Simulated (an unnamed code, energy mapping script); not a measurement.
# Spin model of EuO in the rock-salt structure from collinear orders

How strongly do the moments of EuO in the rock-salt structure couple under PBE? The plan is to run several orders and fit a Heisenberg model.

Main program and level: unnamed code; PBE; plane waves, collinear spin, no spin–orbit coupling.

**Measured values to reproduce.**

“Epitaxy, stoichiometry, and magnetic properties of Gd-doped EuO films on YSZ (001)” (2009, arxiv:0903.1632) quotes from earlier work for EuO, rock salt (literature value, 300 K): lattice constant a (cubic lattice constant) 5.144 Å [Literature value at room temperature, quoted for substrate matching].

“Measurements of thermodynamic and transport properties of EuC2: a low-temperature analogue of EuO” (2011, arxiv:1103.0980) quotes from earlier work for EuO (bulk crystal): ordering temperature (Curie temperature, quoted) 69 K [literature value quoted in passing, without reference or sample details].

In doubt: warnings of the run leave room for a lower electronic state (steps 3, 5), so energies may not be the lowest and differences between runs may mislead.

### Step 1. The starting structure

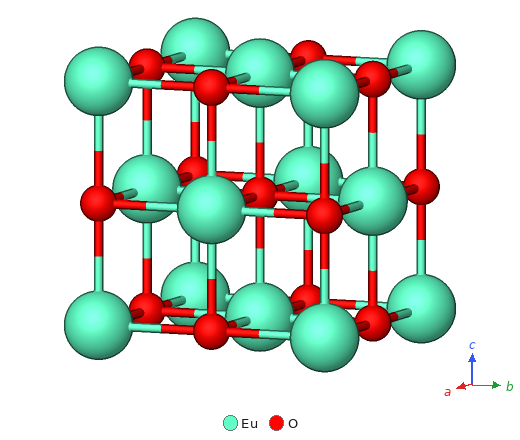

The cell as given, slightly off an axis (europium green, oxygen red). This picture shows the conventional cell, with its axes. Some periodic images of atoms are drawn too.

Coordinates:

```cif
data_structure
_symmetry_space_group_name_H-M 'Fm-3m'
_symmetry_Int_Tables_number 225
_cell_length_a 5.1798
_cell_length_b 5.1798
_cell_length_c 5.1798
_cell_angle_alpha 90.000
_cell_angle_beta 90.000
_cell_angle_gamma 90.000
_cell_volume 138.98
loop_
_atom_site_label
_atom_site_type_symbol
_atom_site_symmetry_multiplicity
_atom_site_Wyckoff_symbol
_atom_site_fract_x
_atom_site_fract_y
_atom_site_fract_z
_atom_site_occupancy
Eu1 Eu 4 a 0.00000 0.00000 0.00000 1
O1 O 4 b 0.50000 0.00000 0.00000 1
```

This cell was built for the study (rocksalt prototype, lattice guessed from radii), not taken from an experiment; the compound need not form in this structure.

The cell was relaxed beforehand in the unnamed code under PBE with U = 6 eV on Eu f, ortho-atomic projectors, from parallel moments.

A plain semilocal functional is the cheapest rung. It tends to spread open shells too far.

### Step 2. Run 1 (parallel; cell A, 4 atoms)

Each cell gets its own parallel run on the same mesh, so that most of the mesh error cancels in the differences.

input.yaml

```yaml
crystal:
  lattice:
    - [0.0, -2.58989784, -2.58989784]
    - [0.0, 2.58989784, -2.58989784]
    - [5.17979568, 0.0, 0.0]
  atoms:
    - { symbol: Eu, position: [0.5, 0.5, 0.5], spin: 7.0 }
    - { symbol: Eu, position: [0.0, 0.0, 0.0], spin: 7.0 }
    - { symbol: O, position: [0.5, 0.5, 0.0] }
    - { symbol: O, position: [0.0, 0.0, 0.5] }
magnetization:
  spin_polarized: true
kpoints:
  mp_grid: { grid: [7, 7, 5] }
hamiltonian:
  xc: pbe
scf:
  occupations: { method: fermi_dirac, width: 0.05 }
output:
  eigenvalues: true
```

The run is started by

```
> dft run input.yaml --threads 4 --pin off --max-ram 8192MiB --backend cpu --events-out ev --progress --plain --runs-dir out
```

Numbers of over 12 decimals in the logs are rounded to 6 here.

The log of the run:

```text
Engine: dft, aarch64-unknown-linux-gnu
Pseudopotentials: kind: paw
Pseudopotential: Eu, paw, valence charge 17, recommended cutoff 420 eV (normal), Eu.paw
Pseudopotential: O, paw, valence charge 6, recommended cutoff 420 eV (normal), O.paw
Functional definition: PBE
  parameter kappa = 0.804
  parameter beta = 0.066725
  exchange = pbe_x(kappa = kappa, mu = beta*pi^2/3)
  correlation = pbe_c(beta = beta)
Crystal: 4 atoms, lattice volume = 69.488 Å³
Basis set: ecut = 420 eV, 1337 PW (Γ)
Bands: 36, of which v1, the nominal top of the filled ones, is band 23 counted from 1 (22 counted from 0)
Symmetry: 32 space group operations
Space group: Fm-3m (ITA 225), of the structure as read, at distance tolerance 4.1e-5 Å
Magnetic group: BNS 225.116 (UNI 1618), of the structure as read, at distance tolerance 4.1e-5 Å
k-points: 30 of 245
Non-local potential: Eu, projectors of the file, l = 0: 3, l = 1: 2, l = 2: 2, l = 3: 3
Non-local potential: O, projectors of the file, l = 0: 2, l = 1: 2, l = 2: 1
PAW form: soft (Blöchl's): semilocal exchange-correlation on the pseudo side does not see the compensation charge
PAW one-centre angular grid: Eu, 590 points (default); XC on 64 Gauss nodes
PAW one-centre angular grid: O, 110 points (default); XC on 64 Gauss nodes
Initial density: superposition of atomic densities (chi_scale 0.1, normalization cell)
Starting moments: Σ|m| = 14 μB on 2 of 4 sites
Initial wavefunctions: pseudopotential atomic-orbital guess
Functional: x = pbe(κ = 0.804, μ = 0.219515), c = pbe(β = 0.066725)
SCF iter   1: F=—  HF=-18675.287032 eV  |F-HF|=—  |Δ(HF+E_count)|=         —  Δρ=6.58e-2 (↑6.50e-2 ↓6.58e-2)  dr2=1.20e1  dr2_m=5.03e-1  M=13.629 μB ∫|m|=13.760 μB  β_m=0.30  ethr=3.10e-3  ⟨swp⟩=5.1  Hψ=8100  notcnv=0
Mixer restart at iter 1: flushing history
preconditioner: auto → Kerker (q_TF=auto, 2.547 Å⁻¹)  [metal: Δε(μ)=0.015 eV  Ē_g=13.253 eV  σ=0.050 eV  W_gap=0.08  n_scr=20 (ndim 8)  ℏωp=28.9 eV  f_vac=0.000  D(μ)=8.82/eV (n_scr^D=122)]
spin=Collinear: Kerker preconditioning applied to the charge; magnetization (m = ρ↑ − ρ↓) channel mixes plain (no charge-response kernel on spin).
SCF iter   2: F=—  HF=-18673.378764 eV  |F-HF|=—  |Δ(HF+E_count)|=    1.91e0  Δρ=3.35e-2 (↑3.35e-2 ↓3.23e-2)  dr2=2.89e0  dr2_m=2.69e-1  M=13.609 μB ∫|m|=13.811 μB  β_m=0.43  ethr=3.10e-3  ⟨swp⟩=2.1  Hψ=4441  notcnv=0  defer=68
SCF iter   3: F=—  HF=-18673.343231 eV  |F-HF|=—  |Δ(HF+E_count)|=   3.55e-2  Δρ=2.04e-2 (↑2.04e-2 ↓1.42e-2)  dr2=3.79e-1  dr2_m=7.27e-2  M=13.654 μB ∫|m|=13.948 μB  β_m=0.71  ethr=3.10e-3  ⟨swp⟩=2.4  Hψ=4031  notcnv=0  defer=70
SCF iter   4: F=—  HF=-18673.869919 eV  |F-HF|=—  |Δ(HF+E_count)|=   5.27e-1  Δρ=9.49e-3 (↑9.49e-3 ↓4.51e-3)  dr2=1.16e-1  dr2_m=8.82e-3  M=13.894 μB ∫|m|=14.235 μB  β_m=0.86  ethr=8.25e-4  ⟨swp⟩=3.1  Hψ=4567  notcnv=0  defer=70
SCF iter   5: F=—  HF=-18673.930192 eV  |F-HF|=—  |Δ(HF+E_count)|=         —  Δρ=1.04e-2 (↑1.04e-2 ↓3.97e-3)  dr2=7.88e-2  dr2_m=1.94e-2  M=13.993 μB ∫|m|=14.405 μB  β_m=0.86  ethr=2.53e-4  ⟨swp⟩=3.9  Hψ=5532  notcnv=0  defer=81
Mixer restart at iter 5: flushing history
SCF iter   6: F=—  HF=-18673.983919 eV  |F-HF|=—  |Δ(HF+E_count)|=   5.37e-2  Δρ=3.53e-3 (↑3.53e-3 ↓2.24e-3)  dr2=1.43e-2  dr2_m=1.43e-3  M=13.985 μB ∫|m|=14.382 μB  β_m=0.74  ethr=1.71e-4  ⟨swp⟩=3.0  Hψ=4778  notcnv=0  defer=91
SCF iter   7: F=—  HF=-18673.966267 eV  |F-HF|=—  |Δ(HF+E_count)|=         —  Δρ=4.72e-3 (↑4.72e-3 ↓1.41e-3)  dr2=1.37e-2  dr2_m=3.10e-3  M=13.971 μB ∫|m|=14.358 μB  β_m=0.74  ethr=3.10e-5  ⟨swp⟩=2.5  Hψ=4772  notcnv=0  defer=93
Mixer restart at iter 7: flushing history
SCF iter   8: F=—  HF=-18673.978052 eV  |F-HF|=—  |Δ(HF+E_count)|=   1.18e-2  Δρ=6.90e-4 (↑6.90e-4 ↓6.90e-4)  dr2=1.14e-3  dr2_m=3.91e-5  M=13.966 μB ∫|m|=14.354 μB  β_m=0.70  ethr=2.98e-5  ⟨swp⟩=2.5  Hψ=4588  notcnv=0  defer=96
SCF iter   9: F=—  HF=-18673.978152 eV  |F-HF|=—  |Δ(HF+E_count)|=   1.00e-4  Δρ=2.09e-3 (↑2.09e-3 ↓5.00e-4)  dr2=3.36e-3  dr2_m=5.43e-4  M=13.959 μB ∫|m|=14.342 μB  β_m=0.78  ethr=2.48e-6  ⟨swp⟩=2.1  Hψ=4194  notcnv=0  defer=94
SCF iter  10: F=—  HF=-18673.981895 eV  |F-HF|=—  |Δ(HF+E_count)|=   3.74e-3  Δρ=3.76e-4 (↑3.76e-4 ↓2.56e-4)  dr2=3.85e-4  dr2_m=5.78e-6  M=13.951 μB ∫|m|=14.331 μB  β_m=0.89  ethr=2.48e-6  ⟨swp⟩=2.1  Hψ=4291  notcnv=0  defer=94
SCF iter  11: F=—  HF=-18673.981954 eV  |F-HF|=—  |Δ(HF+E_count)|=   5.89e-5  Δρ=7.94e-5 (↑7.59e-5 ↓7.94e-5)  dr2=2.01e-5  dr2_m=1.69e-7  M=13.950 μB ∫|m|=14.333 μB  β_m=0.94  ethr=8.37e-7  ⟨swp⟩=2.0  Hψ=3519  notcnv=0  defer=94
SCF iter  12: F=—  HF=-18673.981959 eV  |F-HF|=—  |Δ(HF+E_count)|=   4.98e-6  Δρ=4.01e-5 (↑4.01e-5 ↓2.19e-5)  dr2=1.47e-6  dr2_m=1.36e-7  M=13.950 μB ∫|m|=14.332 μB  β_m=0.97  ethr=4.37e-8  ⟨swp⟩=2.6  Hψ=3589  notcnv=0  defer=94
SCF iter  13: F=—  HF=-18673.981962 eV  |F-HF|=—  |Δ(HF+E_count)|=   2.85e-6  Δρ=1.21e-5 (↑1.21e-5 ↓1.06e-5)  dr2=1.36e-7  dr2_m=1.94e-8  M=13.950 μB ∫|m|=14.332 μB  β_m=0.97  ethr=3.19e-9  ⟨swp⟩=2.0  Hψ=3251  notcnv=0  defer=94
SCF iter  14: F=—  HF=-18673.981962 eV  |F-HF|=—  |Δ(HF+E_count)|=   1.44e-7  Δρ=6.33e-6 (↑6.33e-6 ↓2.44e-6)  dr2=3.36e-8  dr2_m=4.44e-9  M=13.950 μB ∫|m|=14.331 μB  β_m=0.98  ethr=2.96e-10  ⟨swp⟩=2.0  Hψ=3426  notcnv=0  defer=94
SCF iter  15: F=-18673.981962 eV  HF=-18673.981962 eV  |F-HF|=9.01e-9  |Δ(HF+E_count)|=   2.64e-8  Δρ=1.98e-6 (↑1.66e-6 ↓1.98e-6)  dr2=1.03e-8  dr2_m=6.34e-11  M=13.950 μB ∫|m|=14.331 μB  ethr=7.30e-11  ⟨swp⟩=6.3  Hψ=7480  notcnv=0
SCF 1 converged in 15 iterations: F = -18673.981962 eV  dr2 = 1.03e-8
  greatest PAW one-centre occupation: 1.000 electrons in one spin orbital (limit 2), on the Eu atom at site 1 (counted from 0), in its partial waves of l = 0
SCF converged after 15 iterations
Magnetization: 13.9500 μB (29.9750 up, 16.0250 down)
Absolute magnetization: 14.3314 μB (∫|ρ↑−ρ↓|, with the PAW one-centre terms)
Spin contamination: 0.0288 ħ² per cell (⟨S²⟩ above its minimum at these occupations)
Per-site moments (μB) at R_I (Å): [(6.631573, 1.068332859), (6.631573, 1.068332859), (-0.079447, 1.068332859), (-0.079447, 1.068332859)]
Free energy (F): -18673.981962 eV
Harris-Foulkes:  -18673.981962 eV  (|F-HF|=9.01e-9)
Internal energy: -18673.960781 eV  (E = F + TS)
E sigma→0 (E₀):  -18673.971372 eV
Entropy (-TS):   -0.021181 eV (-5.295 meV/atom)
Fermi energy:    13.760531 eV
--- Per-component energies (eV) ---
  E_band       = 110.455697
  E_kinetic    = 1059.468874
  E_local      = -3949.081083  (includes V_loc(G=0)·N_el)
  E_nonlocal   = 1030.217361
  E_hartree    = 1538.387883
  E_xc         = -508.087070
  E_vxc        = -601.901633  (∫ρ·V_xc dr)
  E_paw        = -13084.500889  (= ΣΔE_a)
  E_vpaw       = -505.028973  (= ΣTr[D̂ρ^β])
  E_aug_tail   = 0.004681  (compensation charges beyond the density's cutoff)
  E_ewald      = -4760.370539
  E_smearing   = -0.021181  (= −TS)
  E_closure    = -0.000000  (closes the sum)
  Σ components = -18673.981962   (vs F -18673.981962, Δ=0.00e0)
--- Band table (eV; the first three rows and the last of 60) ---
  k-point 0 ↑: bands = [... 19 lower, 13.2764, 13.3284, 13.3558, 13.3558, 13.4266, 13.4720, 13.4722, 13.4722, ... 9 higher]
  k-point 1 ↑: bands = [... 19 lower, 13.3322, 13.3504, 13.3504, 13.4348, 13.4348, 13.4481, 13.4859, 13.6068, ... 9 higher]
  k-point 2 ↑: bands = [... 19 lower, 13.3475, 13.3475, 13.3734, 13.3734, 13.3776, 13.3913, 13.4869, 13.6642, ... 9 higher]
  k-point 29 ↓: bands = [... 19 lower, 16.8813, 17.8816, 17.8975, 17.9305, 17.9369, 18.0486, 18.0503, 18.1214, ... 9 higher]
```

Elapsed: 16 s, on 4 threads of Arm Neoverse N1, shared host; peak memory 0.46 GiB.

Spin moment in the sphere by atom:

```tsv
atom	spin moment in the sphere (μB)
Eu1	6.63
Eu2	6.63
O3	-0.08
O4	-0.08
```

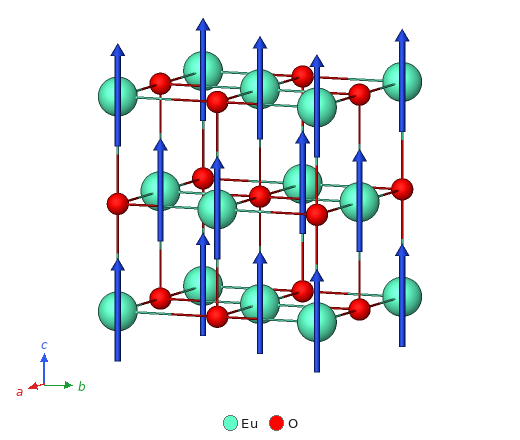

Spin moment in the sphere as arrows, the longest 6.63 μB. Up and down stand for the sign. Arrows give size and sign along the axis of quantisation, drawn up and down the page. Some periodic images of atoms are drawn too.

The run ends ferromagnetic.

### Step 3. Order 2: compensated +−, cell A of 4 atoms

This order reverses 8 of the 12 neighbours at 3.66 Å, 0 of the 6 neighbours at 5.18 Å and 16 of the 24 neighbours at 6.34 Å, counted for an average magnetic atom.

Changes to input.yaml since step 2:

```diff
@@ -7,3 +7,3 @@
     - { symbol: Eu, position: [0.5, 0.5, 0.5], spin: 7.0 }
-    - { symbol: Eu, position: [0.0, 0.0, 0.0], spin: 7.0 }
+    - { symbol: Eu, position: [0.0, 0.0, 0.0], spin: -7.0 }
     - { symbol: O, position: [0.5, 0.5, 0.0] }
```

The log of the run:

```text
[...]
Crystal: 4 atoms, lattice volume = 69.488 Å³
Basis set: ecut = 420 eV, 1337 PW (Γ)
Bands: 36, of which v1, the nominal top of the filled ones, is band 23 counted from 1 (22 counted from 0)
Symmetry: 16 space group operations
[...]
k-points: 30 of 245
[...]
Starting moments: Σ|m| = 14 μB on 2 of 4 sites
Starting magnetic order: antiferromagnet; a translation exchanges its spin sublattices: spin-degenerate at every k-point
[...]
the translation (0.5, 0.5, 0.5) carries every atom to within crystal.symmetry.tolerance of an atom of its element with the starting moment reversed, but both spin channels are solved: the dense FFT box has an odd point count along it
SCF iter   1: F=—  HF=-18675.208293 eV  |F-HF|=—  |Δ(HF+E_count)|=         —  Δρ=6.48e-2 (↑6.48e-2 ↓6.48e-2)  dr2=1.19e1  dr2_m=4.88e-1  M=0.000 μB ∫|m|=13.208 μB  β_m=0.30  ethr=3.10e-3  ⟨swp⟩=5.1  Hψ=7779  notcnv=0  defer=23
[...]
SCF iter  16: F=-18673.896847 eV  HF=-18673.896847 eV  |F-HF|=2.75e-8  |Δ(HF+E_count)|=   2.71e-9  Δρ=5.15e-6 (↑5.15e-6 ↓2.67e-6)  dr2=2.66e-8  dr2_m=5.16e-9  M=-0.000 μB ∫|m|=13.702 μB  ethr=6.51e-12  ⟨swp⟩=8.5  Hψ=10296  notcnv=0
SCF 1 converged in 16 iterations: F = -18673.896847 eV  dr2 = 2.66e-8
[...]
WARN: an SCF from ferromagnetic starting moments (-7.00, -7.00, 0.00, 0.00 Bohr magnetons, atom by atom) was not made, by what the run has read of turns of its moments that order reads lower: the deck asks for what bars it, or types moments that do (magnetization.spin_polarized, in the input reference, names some of the keys), or the run goes by scf.lower_state_search: light, the default, which as a rule tries one only behind a close that has lost an order of both signs, or on which an open d or half-filled 4f shell of a PAW file has lost a moment that was set nearer to Hund's than to what is left; [rest of the remark cut]
SCF converged after 16 iterations
Magnetization: -0.0001 μB (23.0000 up, 23.0000 down)
Absolute magnetization: 13.7038 μB (∫|ρ↑−ρ↓|, with the PAW one-centre terms)
[...]
Per-site moments (μB) at R_I (Å): [(6.576284, 1.068332859), (-6.576341, 1.068332859), (0.030976, 1.068332859), (-0.030975, 1.068332859)]
Free energy (F): -18673.896847 eV
[...]
Internal energy: -18673.869886 eV  (E = F + TS)
E sigma→0 (E₀):  -18673.883366 eV
Entropy (-TS):   -0.026962 eV (-6.740 meV/atom)
Fermi energy:    13.719086 eV
[...]
--- Band table (eV; the first three rows and the last of 60) ---
  k-point 0 ↑: bands = [... 19 lower, 13.4739, 13.4739, 13.5858, 13.6915, 13.6915, 13.7461, 15.8881, 15.8881, ... 9 higher]
  k-point 1 ↑: bands = [... 19 lower, 13.4471, 13.4471, 13.5265, 13.6823, 13.6823, 14.3075, 15.5862, 16.2910, ... 9 higher]
  k-point 2 ↑: bands = [... 19 lower, 13.4102, 13.4840, 13.5752, 13.6735, 13.6735, 14.9041, 15.2115, 16.3599, ... 9 higher]
  k-point 29 ↓: bands = [... 19 lower, 13.3504, 13.4492, 13.4504, 13.4924, 14.9516, 15.0648, 16.7970, 16.8356, ... 9 higher]
```

It took 17 s on 4 threads; peak memory 0.48 GiB.

Spin moment in the sphere by atom:

```tsv
atom	spin moment in the sphere (μB)
Eu1	6.58
Eu2	-6.58
O3	0.03
O4	-0.03
```

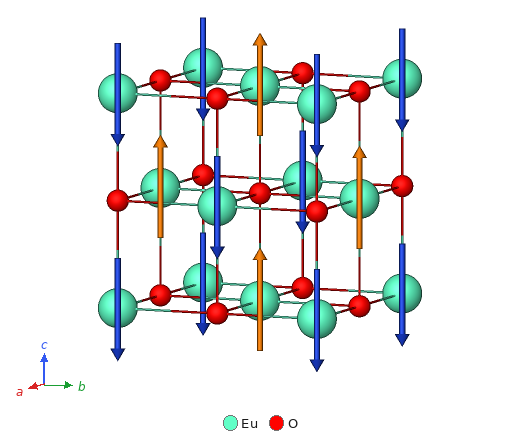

Spin moment in the sphere as arrows, the longest 6.58 μB. Up and down stand for the sign. Arrows give size and sign along the axis of quantisation, drawn up and down the page. The two directions have two colours. Some periodic images of atoms are drawn too.

The run ends antiferromagnetic, 44.00 meV a magnetic atom above the parallel order of its cell (energies taken at zero occupation width, not the printed F).

### Step 4. Order 3: parallel, cell B of 4 atoms

The parallel order again, as the reference for this cell.

This run holds the same structure in another cell (c 5.180 → 6.344 Å, α 90.0 → 73.2°, β 90.0 → 73.2°, γ 90.0 → 60.0°).

input.yaml, the sections that differ from step 3:

```yaml
crystal:
  lattice:
    - [0.0, -2.58989784, -2.58989784]
    - [-2.58989784, 0.0, -2.58989784]
    - [2.58989784, 2.58989784, -5.17979568]
  atoms:
    - { symbol: Eu, position: [0.5, 0.5, 0.5], spin: 7.0 }
    - { symbol: Eu, position: [0.0, 0.0, 0.0], spin: 7.0 }
    - { symbol: O, position: [0.75, 0.75, 0.75] }
    - { symbol: O, position: [0.25, 0.25, 0.25] }
kpoints:
  mp_grid: { grid: [8, 8, 8] }
# magnetization, hamiltonian, scf, output: as in step 3
```

The log of the run:

```text
[...]
Crystal: 4 atoms, lattice volume = 69.488 Å³
Basis set: ecut = 420 eV, 1345 PW (Γ)
Bands: 36, of which v1, the nominal top of the filled ones, is band 23 counted from 1 (22 counted from 0)
Symmetry: 24 space group operations
[...]
k-points: 65 of 512
[...]
Starting moments: Σ|m| = 14 μB on 2 of 4 sites
[...]
k-point 0 ↑: bands = [... 19 lower, 13.2444, 13.2731, 13.4459, 13.4459, 13.4511, 13.4772, 13.4773, 13.4773, ... 9 higher]
  k-point 1 ↑: bands = [... 19 lower, 13.2497, 13.4453, 13.4512, 13.4516, 13.4516, 13.4617, 13.4617, 13.4774, ... 9 higher]
  k-point 2 ↑: bands = [... 19 lower, 13.2657, 13.4228, 13.4228, 13.4551, 13.4692, 13.4692, 13.4783, 13.4840, ... 9 higher]
  k-point 64 ↓: bands = [... 19 lower, 17.3875, 17.8199, 17.8414, 17.8415, 17.9436, 18.0431, 18.1253, 18.1303, ... 9 higher]
[key lines of the parts left out:]
SCF converged after 14 iterations
Magnetization: 13.9623 μB (29.9811 up, 16.0189 down)
Free energy (F): -18673.982268 eV
Fermi energy:    13.765620 eV
```

Wall time 23 s (4 threads); peak memory 0.56 GiB.

The run ends ferromagnetic. For each magnetic atom its energy differs from the parallel run of the first cell by -0.22 meV, an error that one common reference would have brought in.

### Step 5. Run 4 (compensated +−; cell B, 4 atoms)

This order reverses 6 of the 12 neighbours at 3.66 Å, 6 of the 6 neighbours at 5.18 Å and 12 of the 24 neighbours at 6.34 Å, counted for an average magnetic atom.

Changes to input.yaml since step 4:

```diff
@@ -7,3 +7,3 @@
     - { symbol: Eu, position: [0.5, 0.5, 0.5], spin: 7.0 }
-    - { symbol: Eu, position: [0.0, 0.0, 0.0], spin: 7.0 }
+    - { symbol: Eu, position: [0.0, 0.0, 0.0], spin: -7.0 }
     - { symbol: O, position: [0.75, 0.75, 0.75] }
```

The log of the run:

```text
[...]
Crystal: 4 atoms, lattice volume = 69.488 Å³
Basis set: ecut = 420 eV, 1345 PW (Γ)
Bands: 36, of which v1, the nominal top of the filled ones, is band 23 counted from 1 (22 counted from 0)
Symmetry: 12 space group operations
[...]
k-points: 65 of 512
[...]
Starting moments: Σ|m| = 14 μB on 2 of 4 sites
[...]
k-point 0 ↑: bands = [... 19 lower, 13.5045, 13.5502, 13.6264, 13.6264, 13.7593, 15.7252, 15.8540, 15.8540, ... 9 higher]
  k-point 1 ↑: bands = [... 19 lower, 13.5045, 13.5362, 13.6195, 13.6195, 13.9692, 15.6475, 15.9191, 15.9191, ... 9 higher]
  k-point 2 ↑: bands = [... 19 lower, 13.5045, 13.5273, 13.6039, 13.6039, 14.5014, 15.4844, 16.0982, 16.0982, ... 9 higher]
  k-point 64 ↓: bands = [... 19 lower, 13.3980, 13.4006, 13.4038, 13.4759, 14.6464, 16.0968, 16.4193, 17.3908, ... 9 higher]
[key lines of the parts left out:]
SCF converged after 16 iterations
Magnetization: 0.0000 μB (23.0000 up, 23.0000 down)
Free energy (F): -18673.889418 eV
Fermi energy:    13.710060 eV
```

It took 30 s on 4 threads; peak memory 0.58 GiB.

The run ends antiferromagnetic, 49.30 meV a magnetic atom above the parallel order of its cell (energies taken at zero occupation width, not the printed F).

### Step 6. Run 5 (parallel; cell C, 6 atoms)

A new cell needs its own zero of energy.

input.yaml

```yaml
crystal:
  lattice:
    - [0.0, 2.58989784, 2.58989784]
    - [0.0, 2.58989784, -2.58989784]
    - [-7.76969352, -2.58989784, 0.0]
  atoms:
    - { symbol: Eu, position: [0.0, 0.0, 0.0], spin: 7.0 }
    - { symbol: Eu, position: [0.333333333, 0.333333333, 0.666666667], spin: 7.0 }
    - { symbol: Eu, position: [0.666666667, 0.666666667, 0.333333333], spin: 7.0 }
    - { symbol: O, position: [0.833333333, 0.833333333, 0.666666667] }
    - { symbol: O, position: [0.166666667, 0.166666667, 0.333333333] }
    - { symbol: O, position: [0.5, 0.5, 0.0] }
magnetization:
  spin_polarized: true
kpoints:
  mp_grid: { grid: [7, 7, 7] }
hamiltonian:
  xc: pbe
scf:
  occupations: { method: fermi_dirac, width: 0.05 }
output:
  eigenvalues: true
```

The log of the run:

```text
[...]
Crystal: 6 atoms, lattice volume = 104.232 Å³
Basis set: ecut = 420 eV, 2005 PW (Γ)
Bands: 54, of which v1, the nominal top of the filled ones, is band 35 counted from 1 (34 counted from 0)
Symmetry: 48 space group operations
[...]
k-points: 40 of 343
[...]
Starting moments: Σ|m| = 21 μB on 3 of 6 sites
[...]
k-point 0 ↑: bands = [... 31 lower, 13.3478, 13.3478, 13.3478, 13.3576, 13.3576, 13.4735, 13.4735, 13.4737, ... 15 higher]
  k-point 1 ↑: bands = [... 31 lower, 13.3501, 13.3502, 13.3502, 13.3916, 13.4108, 13.4641, 13.4641, 13.4679, ... 15 higher]
  k-point 2 ↑: bands = [... 31 lower, 13.3600, 13.3600, 13.3685, 13.4391, 13.4391, 13.4405, 13.4519, 13.4566, ... 15 higher]
  k-point 39 ↓: bands = [... 31 lower, 17.8708, 17.9030, 17.9493, 17.9493, 17.9976, 17.9980, 18.0382, 18.0382, ... 15 higher]
[key lines of the parts left out:]
SCF converged after 14 iterations
Magnetization: 20.9343 μB (44.9672 up, 24.0328 down)
Free energy (F): -28010.973014 eV
Fermi energy:    13.761828 eV
```

The job ended after 36 s (4 threads; peak memory 0.67 GiB; 1.9 min of CPU time).

The run ends ferromagnetic. For each magnetic atom its energy differs from the parallel run of the first cell by 0.02 meV, an error that one common reference would have brought in.

(Part 1 of 2 ends here.)

[Logs and program files are shortened in this print: banners, set-up blocks, solver, clock and traceback lines can be left out without a mark of their own.]

[Logs are printed without paths, hosts, clocks, repeated set-up lines and the standing remarks that a program may print on its own settings, such as how far it seeks lower states.]

[Hosts, paths, dates, database ids (printed as entryN), source tags and the programs' standing remarks are cut or masked in the printed files.]

[Where a cell is said to come from a database of computed structures, the database is the Materials Project.]
